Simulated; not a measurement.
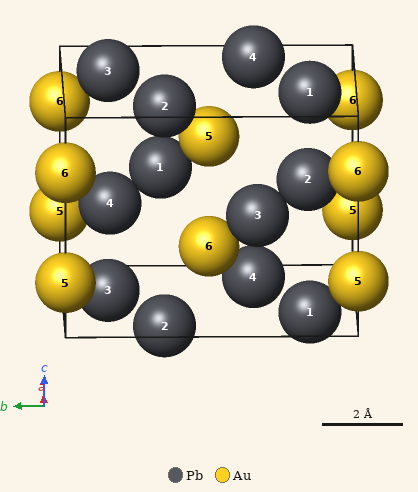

Fig. 1: The input geometry (spheres-only view of the cell 2 times as large as that of the calculation, set on its symmetry axes, seen at an oblique angle; atoms are numbered from 1 in the order of the input).

Single-point calculation, with input and output: Pb₂Au

System: Pb₂Au (6 atoms in the cell).
Method: DFT, PBE, plane waves, PAW, no spin polarisation.

The structure derives from an entry of the Crystallography Open Database. Figures and captions count atoms from 1; the log counts them from 0 in places.

Input
```yaml
crystal:
  lattice:
    - [5.6663912685, 0.0, 0.0]
    - [-2.8331956343, 5.1806327633, 0.0]
    - [2.8331956343, 0.0, 5.1806327633]
  atoms:
    - { symbol: Pb, position: [0.3412654902, 0.5, 0.8174690196] }
    - { symbol: Pb, position: [0.1587345098, 0.8174690196, 0.5] }
    - { symbol: Pb, position: [0.6587345098, 0.5, 0.1825309804] }
    - { symbol: Pb, position: [0.8412654902, 0.1825309804, 0.5] }
    - { symbol: Au, position: [0.25, 0.0, 0.0] }
    - { symbol: Au, position: [0.75, 0.0, 0.0] }
kpoints:
  mp_grid: { grid: [7, 7, 7] }
hamiltonian:
  xc: pbe
scf:
  occupations: { method: gaussian, width: 0.1 }
  n_extra_bands: 32
output:
  forces: true
  eigenvalues: true
  stress: true
```

Run on 4 threads of Arm Neoverse V1, 24 GiB of memory available, shared host.

Launch command:
```bash
dft run input.yaml --threads 4 --pin off --max-ram 10240MiB --backend cpu --events-out ev --progress --plain --runs-dir out
```

Output
```
scf.n_extra_bands = 32 over 47 filled bands (N_el = 94.0): the run solves 79 bands
Engine: dft, aarch64-unknown-linux-gnu
Pseudopotentials: kind: paw
Pseudopotential: Pb, paw, valence charge 14, recommended cutoff 420 eV (normal), Pb.paw
Pseudopotential: Au, paw, valence charge 19, recommended cutoff 420 eV (normal), Au.paw
Functional definition: PBE
  parameter kappa = 0.804
  parameter beta = 0.06672455060314922
  exchange = pbe_x(kappa = kappa, mu = beta*pi^2/3)
  correlation = pbe_c(beta = beta)
Crystal: 6 atoms, lattice volume = 152.080 Å³
Basis set: ecut = 420 eV, 2961 PW (Γ), exchange–correlation on 80×80×80 points (8 copies of the dense FFT grid, shifted against one another)
Bands: 79, of which v1, the nominal top of the filled ones, is band 47 counted from 1 (46 counted from 0)
Symmetry: 16 space group operations
Space group: I4/mcm (ITA 140), of the structure as read, at distance tolerance 5.3e-5 Å
k-points: 40 of 343
Non-local potential: Pb, projectors of the file, l = 0: 2, l = 1: 2, l = 2: 2, l = 3: 2
Non-local potential: Au, projectors of the file, l = 0: 3, l = 1: 2, l = 2: 2, l = 3: 1
PAW form: soft (Blöchl's): semilocal exchange-correlation on the pseudo side does not see the compensation charge
PAW one-centre angular grid: Pb, 590 points (default); XC on 64 Gauss nodes
PAW one-centre angular grid: Au, 590 points (default); XC on 64 Gauss nodes
Initial density: superposition of atomic densities (neutral atoms: chi_scale 0, normalization atom), corrected by the library's trained network
Initial wavefunctions: pseudopotential atomic-orbital guess
Functional: x = pbe(κ = 0.804, μ = 0.2195149727645171), c = pbe(β = 0.06672455060314922)
SCF iter   1: F=—  HF=-73924.697070 eV  |F-HF|=—  |Δ(HF+E_count)|=         —  Δρ=1.69e-3  dr2=1.18e-2  ethr=1.77e-3  ⟨swp⟩=6.1  Hψ=13607  notcnv=0  defer=788
preconditioner: auto → Kerker (q_TF=auto, 2.518 Å⁻¹)  [metal: Δε(μ)=0.038 eV  Ē_g=20.439 eV  σ=0.100 eV  W_gap=0.21  n_scr=38 (ndim 8)  ℏωp=26.6 eV  f_vac=0.000  D(μ)=2.77/eV (n_scr^D=16)]
SCF iter   2: F=—  HF=-73924.697661 eV  |F-HF|=—  |Δ(HF+E_count)|=   5.91e-4  Δρ=1.00e-3  dr2=4.51e-3  ethr=1.26e-5  ⟨swp⟩=2.0  Hψ=4222  notcnv=0  defer=822
SCF iter   3: F=—  HF=-73924.697082 eV  |F-HF|=—  |Δ(HF+E_count)|=   5.80e-4  Δρ=3.63e-4  dr2=8.91e-4  ethr=4.80e-6  ⟨swp⟩=1.9  Hψ=2327  notcnv=0  defer=822
SCF iter   4: F=—  HF=-73924.696908 eV  |F-HF|=—  |Δ(HF+E_count)|=   1.74e-4  Δρ=1.24e-4  dr2=2.67e-5  ethr=9.48e-7  ⟨swp⟩=2.0  Hψ=2856  notcnv=0  defer=822
SCF iter   5: F=—  HF=-73924.696906 eV  |F-HF|=—  |Δ(HF+E_count)|=   1.37e-6  Δρ=2.77e-5  dr2=2.65e-6  ethr=2.84e-8  ⟨swp⟩=2.0  Hψ=2969  notcnv=0  defer=822
SCF iter   6: F=—  HF=-73924.696906 eV  |F-HF|=—  |Δ(HF+E_count)|=   1.94e-7  Δρ=6.50e-6  dr2=1.53e-7  ethr=2.82e-9  ⟨swp⟩=2.0  Hψ=3054  notcnv=0  defer=822
SCF iter   7: F=-73924.696906 eV  HF=-73924.696906 eV  |F-HF|=5.08e-9  |Δ(HF+E_count)|=   2.95e-8  Δρ=2.21e-6  dr2=1.22e-8  ethr=1.06e-10  ⟨swp⟩=17.2  Hψ=23628  notcnv=0
SCF 1 converged in 7 iterations: F = -73924.696906 eV  dr2 = 1.22e-8
  greatest PAW one-centre occupation: 1.000 electrons in one spin orbital (limit 2), on the Au atom at site 5 (counted from 0), in its partial waves of l = 0
SCF converged after 7 iterations
Free energy (F): -73924.696906 eV
Harris-Foulkes:  -73924.696906 eV  (|F-HF|=5.08e-9)
Internal energy: -73924.682905 eV  (E = F + TS)
E sigma→0 (E₀):  -73924.689906 eV
Entropy (-TS):   -0.014001 eV (-2.333 meV/atom)
Fermi energy:    13.524551 eV
--- Per-component energies (eV) ---
  E_band       = -702.969303
  E_kinetic    = 2369.289558
  E_local      = -8970.857751  (includes V_loc(G=0)·N_el)
  E_nonlocal   = 1544.822787
  E_hartree    = 3749.990221
  E_xc         = -1341.552523
  E_vxc        = -1083.653252  (∫ρ·V_xc dr)
  E_paw        = -61035.570722  (= ΣΔE_a)
  E_vpaw       = -2062.555934  (= ΣTr[D̂ρ^β])
  E_aug_tail   = 0.002899  (compensation charges beyond the density's cutoff)
  E_ewald      = -10240.807374
  E_smearing   = -0.014001  (= −TS)
  E_closure    = -0.000000  (closes the sum)
  Σ components = -73924.696906   (vs F -73924.696906, Δ=0.00e0)
--- Forces (eV/Å), atoms counted from 1 ---
  atom   1  Pb    -0.00000000     0.00000000    -0.01024052
  atom   2  Pb     0.00000000    -0.01024052    -0.00000000
  atom   3  Pb     0.00000000    -0.00000000     0.01024052
  atom   4  Pb    -0.00000000     0.01024052     0.00000000
  atom   5  Au    -0.00000000     0.00000000    -0.00000000
  atom   6  Au     0.00000000    -0.00000000     0.00000000
  max |Σ_I F_I| component: 6.94e-18 eV/Å
--- Stress (GPa, compression-positive) ---
        4.224877      -0.000000       0.000000
       -0.000000       4.318811       0.000000
        0.000000       0.000000       4.318811
  P = ⅓ Tr σ = 4.2875 GPa (42.875 kbar)
--- Band table (eV; the first three rows and the last of 40) ---
  k-point 0: bands = ["-92.3005", "-92.2952", "-43.8197", "-43.7387", "-43.7387", "-43.7263", "-43.7263", "-43.6773", "-3.6228", "-3.5899", "-3.5712", "-3.5712", "-3.5560", "-3.5480", "-3.5480", "-3.5256", "-3.5236", "-3.5031", "-3.4525", "-3.4291", "-3.4291", "-3.4174", "-3.4024", "-3.4024", "-3.3807", "-3.3807", "-3.3707", "-3.3286", "1.8409", "5.1199", "6.0322", "6.0322", "7.2780", "8.6161", "8.7284", "8.7284", "8.9800", "9.3229", "9.3850", "9.8626", "10.0893", "10.0893", "10.3992", "11.8694", "11.8694", "11.9825", "11.9825", "12.0591", "12.3947", "13.4947", "14.8264", "15.3173", "16.9997", "17.1180", "17.1180", "20.4840", "22.0068", "22.0068", "22.6120", "23.8295", "23.9230", "23.9230", "24.1486", "24.5715", "24.7444", "25.1984", "25.5996", "25.5996", "26.7761", "26.7761", "27.0263", "27.2381", "27.2476", "27.2476", "27.6813", "28.5876", "28.6430", "28.6430", "28.8746"]
  k-point 1: bands = ["-92.3005", "-92.2952", "-43.8197", "-43.7388", "-43.7387", "-43.7263", "-43.7263", "-43.6773", "-3.6196", "-3.6150", "-3.5846", "-3.5661", "-3.5644", "-3.5496", "-3.5395", "-3.5196", "-3.5094", "-3.4921", "-3.4569", "-3.4500", "-3.4249", "-3.4043", "-3.4007", "-3.3891", "-3.3855", "-3.3854", "-3.3675", "-3.3267", "1.9621", "5.0028", "5.8738", "6.0827", "7.2477", "8.3592", "8.5264", "8.9783", "9.0150", "9.2459", "9.3732", "9.6961", "10.0830", "10.0964", "10.6161", "11.2906", "11.5162", "12.0298", "12.1765", "12.9058", "12.9903", "14.0382", "14.6990", "15.0194", "15.9437", "18.0377", "18.2372", "20.1414", "20.8194", "21.8230", "22.0123", "22.7251", "23.2822", "23.8100", "24.3765", "24.7152", "25.0894", "25.4814", "25.6382", "25.9521", "26.8732", "27.1057", "27.1628", "27.3480", "27.4475", "27.8240", "27.9960", "28.1894", "28.6131", "28.7953", "29.0560"]
  k-point 2: bands = ["-92.3005", "-92.2952", "-43.8197", "-43.7388", "-43.7387", "-43.7263", "-43.7263", "-43.6773", "-3.6441", "-3.6224", "-3.5944", "-3.5701", "-3.5595", "-3.5531", "-3.5508", "-3.5104", "-3.4817", "-3.4784", "-3.4703", "-3.4597", "-3.4121", "-3.4092", "-3.4007", "-3.3952", "-3.3848", "-3.3660", "-3.3623", "-3.3208", "2.3202", "4.5007", "5.6525", "6.2097", "7.2255", "8.1149", "8.4125", "8.9925", "9.0864", "9.1060", "9.2694", "9.5594", "10.0669", "10.1009", "10.9009", "10.9976", "11.0815", "11.9350", "12.6647", "13.2237", "14.0362", "14.8837", "15.1318", "15.6914", "15.6952", "18.0865", "18.7549", "19.1665", "20.5364", "20.7474", "20.8049", "22.2002", "22.3375", "22.7320", "23.9511", "24.8745", "25.5636", "25.7492", "26.5407", "26.6817", "26.7811", "27.1020", "27.1122", "27.4630", "27.6000", "27.7136", "28.1514", "28.5607", "28.7217", "29.2072", "29.7105"]
  k-point 39: bands = ["-92.2984", "-92.2973", "-43.7646", "-43.7339", "-43.7339", "-43.7329", "-43.7311", "-43.7311", "-3.6451", "-3.6026", "-3.5946", "-3.5793", "-3.5738", "-3.5231", "-3.5226", "-3.5213", "-3.5198", "-3.5181", "-3.4571", "-3.4509", "-3.4331", "-3.4053", "-3.3967", "-3.3833", "-3.3817", "-3.3563", "-3.3403", "-3.3402", "2.8161", "4.9039", "5.3405", "5.3529", "8.2001", "8.4472", "8.6476", "8.6676", "8.7479", "8.8451", "9.1447", "9.2195", "9.4801", "9.5615", "9.7197", "10.4888", "11.2327", "11.9951", "12.0079", "14.6896", "15.6838", "15.7488", "16.8570", "17.0242", "17.3953", "17.8715", "18.0599", "18.6896", "20.3291", "20.4926", "20.7588", "21.2712", "22.1667", "22.2108", "23.1769", "23.2583", "23.4487", "23.8767", "24.3516", "24.6752", "27.0897", "27.3085", "27.4344", "27.4349", "27.5813", "27.9368", "28.4155", "29.4729", "29.6043", "29.8763", "30.0938"]
```

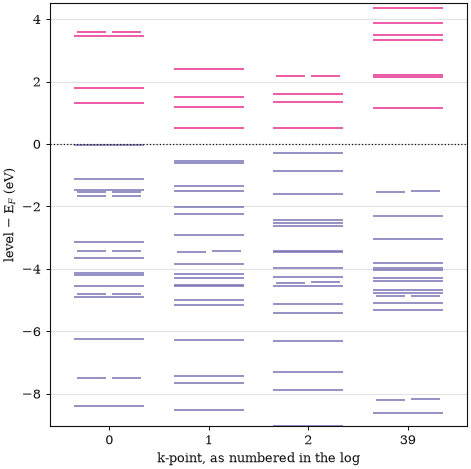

Fig. 2: Kohn–Sham levels near the Fermi level (dotted) at the few k-points that the log prints; levels within 0.02 eV of each other stand side by side. The system is metallic on the full mesh.

Results in brief

| quantity | value |
| --- | --- |
| outcome | converged |
| space group (tolerance 0.01 Å) | I4/mcm (140) |
| electrons treated | 94 |
| free energy | −73924.6969 eV |
| Fermi energy | 13.525 eV |
| gap on the k-point mesh | none (metallic) |
| pressure | 4.29 GPa |
| largest force (length of the vector) | 0.010 eV/Å |
| wall time | 7.5 s (CPU time 29 s) |
| peak memory | 0.76 GiB |

Settings chosen away from the usual ones: scf.n_extra_bands set to 32; hamiltonian.xc set to pbe (from pbesol); basis.ecutwfc removed. Spin–orbit coupling is left out, which matters for Au and Pb.
